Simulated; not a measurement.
# The crystal structure of LiLaW₂O₈

LiLaW₂O₈, triclinic, space group P1̄ (No. 2); a = 7.113 Å, b = 7.383 Å, c = 7.558 Å, α = 114.0°, β = 115.6° and γ = 91.0°. The picture shows the structure after relaxing cell and atoms with PBEsol.

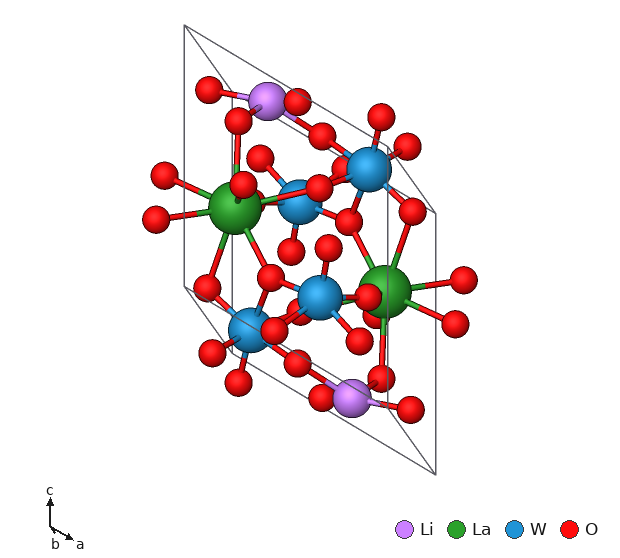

The frame is the conventional cell. Atoms beyond the cell are drawn where they complete the neighbours of those inside.

## Exercises

1. How many O atoms surround each Li, and how far away?
2. How many O atoms surround each La, and how far away?

## Answers

1. Three O, 1.94–2.02 Å away.
2. Eight O, six at 2.45–2.49 Å and two at 2.56–2.58 Å.

The structure is taken as given: this run doesn't tell whether it is the form that the compound takes at room conditions.

Cost of the run (cell relaxation, PBEsol, LiLaW2O8, 24 atoms, k-mesh 4×4×5, cutoff 420 eV): 4.3 min of wall time on 8 threads of Arm Neoverse V1, shared host.
